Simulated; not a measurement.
# A series of single points on BN

System: BN (Pmn2₁, 8 atoms in the cell).
Method: DFT PBEsol, scalar-relativistic, plane waves, PAW, PAW set soft_1, no spin polarisation.

The 5 runs differ only in the geometry, by a shift of atoms along one path in a fixed cell. The shift s is measured from run 3: B3 moves along the Cartesian direction (0.00, 0.00, 1.00), and B1, B2, B4, N5, N6, N7 and N8 with it in fixed proportion. The structure derives from an entry of the Crystallography Open Database.

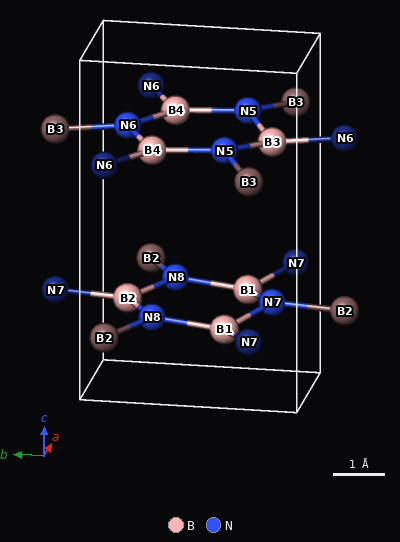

Figure 1. The structure of run 3 (ball-and-stick view of the cell of the calculation, seen at an oblique angle; neighbours outside the cell are drawn fainter; atoms are numbered from 1 in the order of the input).

## Input of run 3
```yaml
crystal:
  lattice:
    - [2.5037762076, 0.0, 0.0]
    - [0.0, 4.3366676023, 0.0]
    - [0.0, 0.0, 7.0340970058]
  atoms:
    - { symbol: B, position: [0.0, 0.3333333333, 0.2323147165] }
    - { symbol: B, position: [0.5, 0.8333333333, 0.2478959631] }
    - { symbol: B, position: [0.5, 0.1666666667, 0.7323147165] }
    - { symbol: B, position: [1.0, 0.6666666667, 0.7478959631] }
    - { symbol: "N", position: [0.0, 0.3333333333, 0.7595146094] }
    - { symbol: "N", position: [0.5, 0.8333333333, 0.7557579368] }
    - { symbol: "N", position: [0.5, 0.1666666667, 0.2595146094] }
    - { symbol: "N", position: [1.0, 0.6666666667, 0.2557579368] }
basis:
  ecutwfc: 520.0
kpoints:
  mp_grid: { grid: [10, 6, 4] }
hamiltonian:
  xc: pbesol
  pseudopotentials: { kind: paw, paw: { folder: soft_1 } }
scf:
  occupations: { method: gaussian, width: 0.05 }
output:
  forces: true
  stress: true
  eigenvalues: true
```

Command:
```bash
dft run input.yaml --threads 2 --pin off --max-ram 4096MiB --backend cpu --events-out ev --progress --plain --runs-dir out
```

Run 2 differs from it as follows:
```diff
-    - { symbol: B, position: [0.0, 0.3333333333, 0.2323147165] }
-    - { symbol: B, position: [0.5, 0.8333333333, 0.2478959631] }
-    - { symbol: B, position: [0.5, 0.1666666667, 0.7323147165] }
-    - { symbol: B, position: [1.0, 0.6666666667, 0.7478959631] }
-    - { symbol: "N", position: [0.0, 0.3333333333, 0.7595146094] }
-    - { symbol: "N", position: [0.5, 0.8333333333, 0.7557579368] }
-    - { symbol: "N", position: [0.5, 0.1666666667, 0.2595146094] }
-    - { symbol: "N", position: [1.0, 0.6666666667, 0.2557579368] }
+    - { symbol: B, position: [0.0, 0.3333333333, 0.2284194048] }
+    - { symbol: B, position: [0.5, 0.8333333333, 0.2517912747] }
+    - { symbol: B, position: [0.5, 0.1666666667, 0.7284194048] }
+    - { symbol: B, position: [1.0, 0.6666666667, 0.7517912747] }
+    - { symbol: "N", position: [0.0, 0.3333333333, 0.7604537775] }
+    - { symbol: "N", position: [0.5, 0.8333333333, 0.7548187687] }
+    - { symbol: "N", position: [0.5, 0.1666666667, 0.2604537775] }
+    - { symbol: "N", position: [1.0, 0.6666666667, 0.2548187687] }
```

## Results, with one run withheld

| run | shift s of B3 (Å) | free energy per atom, from the lowest run given (meV) | pressure (GPa) | gap on the mesh (eV) | force along the path (eV/Å) |
| --- | --- | --- | --- | --- | --- |
| 1 | −0.0822 | 77.14 | −3.15 | 2.80 | 9.067 |
| 2 | −0.0274 | ? | ? | ? | ? |
| 3 | 0.0000 | 12.27 | −1.38 | 3.72 | 3.587 |
| 4 | 0.0274 | 3.06 | −1.12 | 4.00 | 1.790 |
| 5 | 0.0548 | 0.00 | −1.04 | 4.16 | 0.000 |

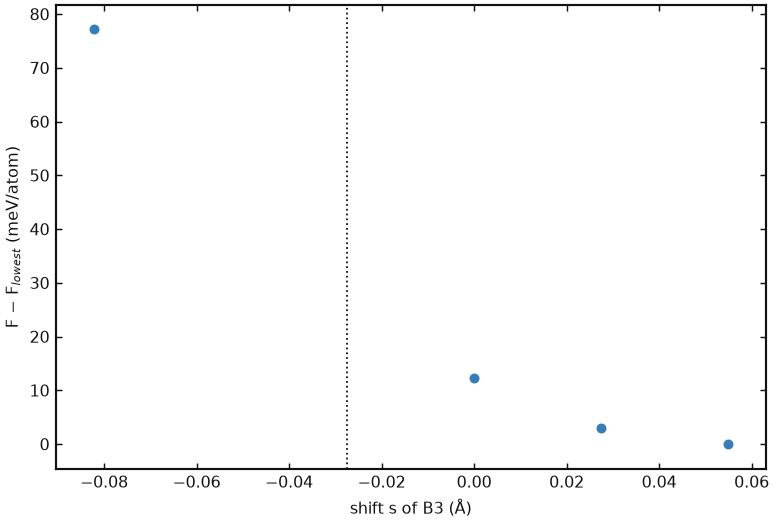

Figure 2. Free energy per atom of the runs given; the dotted line marks run 2.

Estimate the energy of run 2 from the others.

A quadratic polynomial in the coordinate, fitted to the 4 runs given, misses them by at most 0.01 meV per atom. With x = s − 0.0000, it reads F = 12.279 − 450 x + 4124.6 x² (meV per atom). At run 2 it gives 27.71 meV per atom, and the run itself gives 27.65. The slope of the fit gives a force −dF/ds of 5.408 eV/Å along the path (summed over the atoms that move), and the printed forces give 5.396 eV/Å. The fit has its minimum at s = 0.0546 Å. The gap on the mesh goes, without turning, from 2.80 eV in run 1 to 4.16 eV in run 5; run 2 has 3.43 eV. These are gaps of this functional on this mesh, which can miss the band edges; they aren't the measured gap.

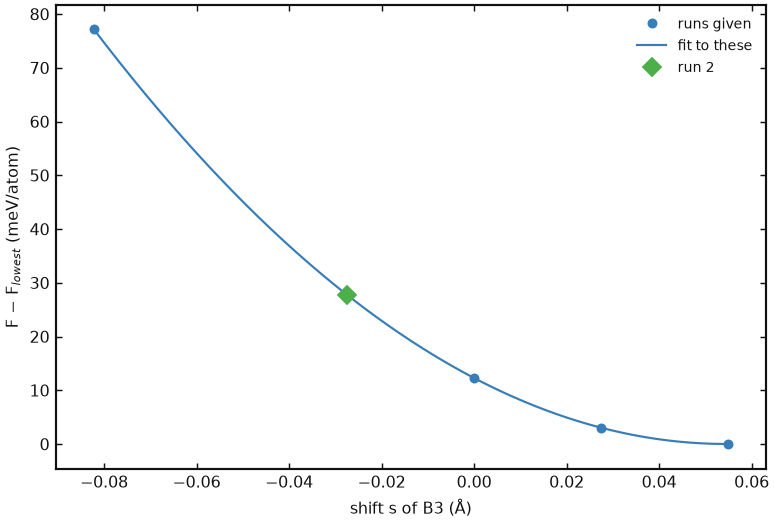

Figure 3. The fit and the withheld run.

## Output, shortened to warnings, some set-up lines, iterations and results (run 2)
```
Warning: [file] the record states the generating functional pbe (its physics header spells it `PBE`), which answers neither for hamiltonian.xc's functional nor for the pbesol family's — results may be inconsistent (PPs are generated against a specific XC)
Warning: [file] the record states the generating functional pbe (its physics header spells it `PBE`), which answers neither for hamiltonian.xc's functional nor for the pbesol family's — results may be inconsistent (PPs are generated against a specific XC)
Basis set: ecut = 520 eV, 2047 PW (Γ), exchange–correlation on 40×72×108 points (8 copies of the dense FFT grid, shifted against one another)
Symmetry: 4 space group operations
k-points: 72 of 240 (time reversal used)
Initial density: superposition of atomic densities (chi_scale 0.1, normalization cell, long waves kept (reshape's long-wave potential 0.01 eV rms))
[...]
SCF iter   1: F=—  HF=-2139.637920 eV  |F-HF|=—  |Δ(HF+E_count)|=         —  Δρ=1.36e-1  dr2=1.43e1  ethr=3.10e-3  ⟨swp⟩=6.5  Hψ=8893  notcnv=0  defer=3
SCF iter   2: F=—  HF=-2135.102486 eV  |F-HF|=—  |Δ(HF+E_count)|=    4.54e0  Δρ=6.81e-2  dr2=1.98e0  ethr=3.10e-3  ⟨swp⟩=3.8  Hψ=4775  notcnv=0  defer=258
SCF iter   3: F=—  HF=-2134.588367 eV  |F-HF|=—  |Δ(HF+E_count)|=   5.14e-1  Δρ=2.45e-2  dr2=2.22e-1  ethr=3.10e-3  ⟨swp⟩=2.0  Hψ=3316  notcnv=0  defer=257
SCF iter   4: F=—  HF=-2134.542387 eV  |F-HF|=—  |Δ(HF+E_count)|=   4.60e-2  Δρ=2.94e-3  dr2=2.91e-3  ethr=6.95e-4  ⟨swp⟩=3.1  Hψ=3137  notcnv=0  defer=257
SCF iter   5: F=—  HF=-2134.543000 eV  |F-HF|=—  |Δ(HF+E_count)|=   6.13e-4  Δρ=3.86e-4  dr2=7.79e-5  ethr=9.11e-6  ⟨swp⟩=2.0  Hψ=2469  notcnv=0  defer=113
SCF iter   6: F=—  HF=-2134.543014 eV  |F-HF|=—  |Δ(HF+E_count)|=   1.39e-5  Δρ=5.46e-5  dr2=9.17e-7  ethr=2.44e-7  ⟨swp⟩=2.5  Hψ=2477  notcnv=0  defer=113
SCF iter   7: F=-2134.543015 eV  HF=-2134.543015 eV  |F-HF|=4.22e-8  |Δ(HF+E_count)|=   1.59e-6  Δρ=1.09e-5  dr2=3.31e-8  ethr=3.13e-10  ⟨swp⟩=12.3  Hψ=9349  notcnv=0
SCF 1 converged in 7 iterations: F = -2134.543015 eV  dr2 = 3.31e-8
SCF converged after 7 iterations
Free energy (F): -2134.543015 eV
Harris-Foulkes:  -2134.543015 eV  (|F-HF|=4.22e-8)
Internal energy: -2134.543015 eV  (E = F + TS)
E sigma→0 (E₀):  -2134.543015 eV
Fermi energy:    5.828880 eV
--- Per-component energies (eV) ---
  E_band       = -94.312201
  E_kinetic    = 720.346574
  E_local      = -1419.427546  (includes V_loc(G=0)·N_el)
  E_nonlocal   = 173.439966
  E_hartree    = 488.278675
  E_xc         = -363.311254
  E_vxc        = -450.067625  (∫ρ·V_xc dr)
  E_paw        = -796.186645  (= ΣΔE_a)
  E_vpaw       = -95.159800  (= ΣTr[D̂ρ^β])
  E_aug_tail   = -0.000123  (compensation charges beyond the density's cutoff)
  E_ewald      = -937.853901
  E_core_change = 0.171239  (= ΣΔE_core)
  E_smearing   = -0.000000  (= −TS)
  E_closure    = -0.000000  (closes the sum)
  Σ components = -2134.543015   (vs F -2134.543015, Δ=0.00e0)
--- Forces (eV/Å), atoms counted from 1 ---
  atom   1  B      0.00000000    -0.15153695     2.85134126
  atom   2  B      0.00000000     0.00597719     0.34679412
  atom   3  B      0.00000000     0.15153695     2.85134126
  atom   4  B      0.00000000    -0.00597719     0.34679412
  atom   5  N      0.00000000    -0.33626670    -1.99985237
  atom   6  N      0.00000000     0.19987260    -1.19818357
  atom   7  N      0.00000000     0.33626670    -1.99985237
  atom   8  N      0.00000000    -0.19987260    -1.19818357
  max |Σ_I F_I| component: 1.99e-4 eV/Å
--- Stress (GPa, compression-positive) ---
       -1.088293       0.000000       0.000000
        0.000000      -1.167803       0.000000
        0.000000       0.000000      -3.171083
  P = ⅓ Tr σ = -1.8091 GPa (-18.091 kbar)
```

Warnings of the run: the PAW datasets were made with another functional.

Run times: 5 timed runs behind this (PBEsol single point; inputs of 8 atoms) took 14 to 16 s of wall time each (median 15 s), on 2 threads of Arm Neoverse N1. The hosts were shared, and the program was a development build.
